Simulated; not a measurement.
# Neighbours in Cs₃Sb, shell by shell

Cs₃Sb (space group Fm3̄m, No. 225), a = 9.219 Å. Cell and atoms were relaxed with r²SCAN.

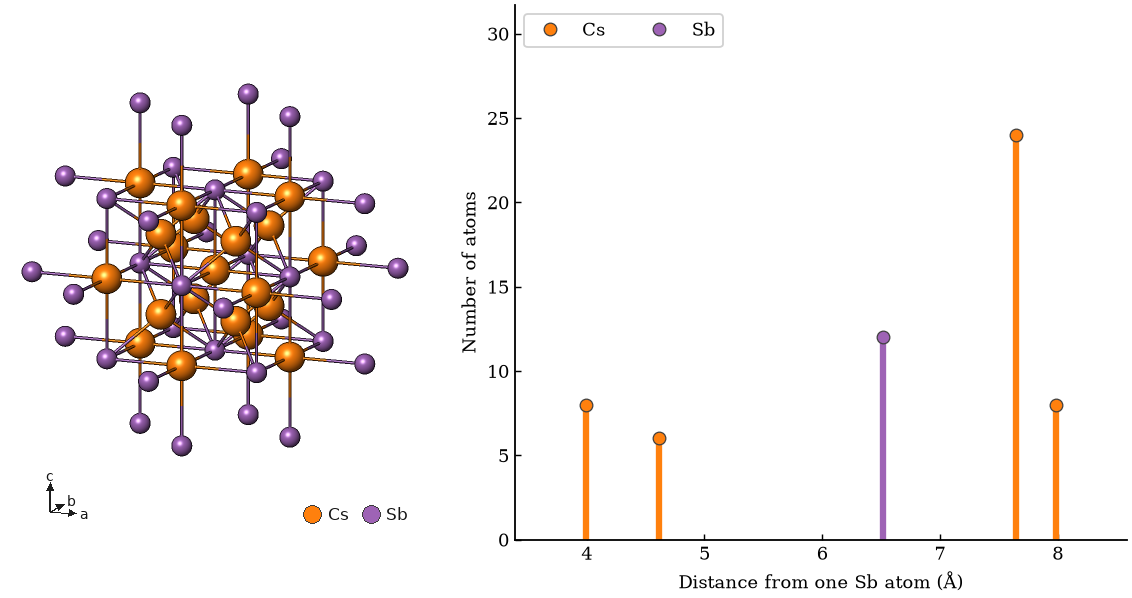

Counting outward from one Sb, the atoms come in shells: 8 Cs at 3.99 Å, 6 Cs at 4.61 Å, 12 Sb at 6.52 Å and 24 Cs at 7.64 Å. These are the distances at which a pair distribution function of the crystal peaks. The nearest other Sb atoms lie 6.52 Å away, 1.63 times as far as the first shell.

| distance (Å) | element | atoms |
| --- | --- | --- |
| 3.992 | Cs | 8 |
| 4.610 | Cs | 6 |
| 6.519 | Sb | 12 |
| 7.644 | Cs | 24 |
| 7.984 | Cs | 8 |

Whether Cs₃Sb takes this structure at room conditions isn't tested here.

Measured cost: 44 s on 1 thread of Arm Neoverse N1, shared host (cell relaxation, r2SCAN, Cs3Sb, 4 atoms, k-mesh 5×5×5, cutoff 500 eV).
